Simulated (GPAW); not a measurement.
# CaS (Fm-3m): refractive index against wavelength

The refractive index of CaS (Fm-3m) below the direct gap (3.20 eV on the mesh) is read from one computed spectrum, n = √(Re ε).

Cell: a, b, c = 4.021, 4.021, 4.021 Å (primitive vectors), 2 atoms.

Method: GPAW 26.7.0, PBE, RPA, k-mesh 11×11×11, local fields up to 50 eV, Lorentzian half width 0.15 eV.

Launch of the response step: `OMP_NUM_THREADS=1 python df.py`. The run took 62 s, its band step included, on 1 thread of Arm Neoverse V1 (shared host).

```
wavelength (nm)  photon energy E (eV)       n
           2000                 0.620  2.1736
           1550                 0.800  2.1801
           1310                 0.946  2.1867
           1064                 1.165  2.1989
            850                 1.459  2.2205
            700                 1.771  2.2510
            633                 1.959       ?
```

In the single-oscillator model n² − 1 = E₀E_d/(E₀² − E²), so 1/(n² − 1) = E₀/E_d − E²/(E₀E_d) is linear in E².

Working, on the rows shown:

| x = E² (eV²) | y = 1/(n² − 1) |
| --- | --- |
| 0.384302 | 0.26849 |
| 0.639837 | 0.266465 |
| 0.895757 | 0.264434 |
| 1.35784 | 0.260745 |
| 2.12762 | 0.254413 |
| 3.13716 | 0.245881 |

Means: x̄ = 1.4238, ȳ = 0.26007. Σ(x − x̄)(y − ȳ) = -0.04441, Σ(x − x̄)² = 5.409. Slope = -0.04441 / 5.409 = -0.008209; intercept = ȳ − slope · x̄ = 0.27176. Turned back into n, the line misses the rows shown by at most 0.00046.

Q: Fill in the last column of the withheld row.

A: At x = 3.8364 the line gives y = 0.24027, that is 2.2720. The run gave 2.2740, so the extrapolation is off by 0.002, 2.0 % of the range in the table.

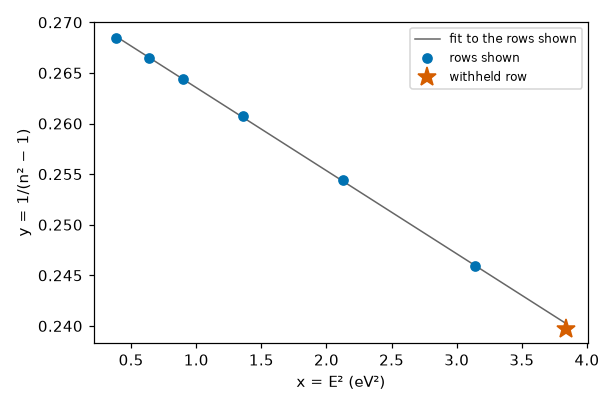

Refitted with all rows, the slope is -0.008313 and the intercept 0.27187. These give E₀ = √(intercept/−slope) = 5.72 eV and E_d = E₀/intercept = 21.0 eV; E₀ is 1.8 times the direct gap. The electronic limit at long wavelengths, without lattice vibrations, is n = √(1 + 1/intercept) = 2.163. The cell comes from an older database entry, whose edges can be off by a per cent or so. Excitons are left out; PBE gaps are as a rule too small. The values come from a sum over the points of one k-mesh and carry its error, which grows as the direct gap shrinks.

[Logs are printed without paths, hosts, clocks, repeated set-up lines and the standing remarks that a program may print on its own settings, such as how far it seeks lower states.]
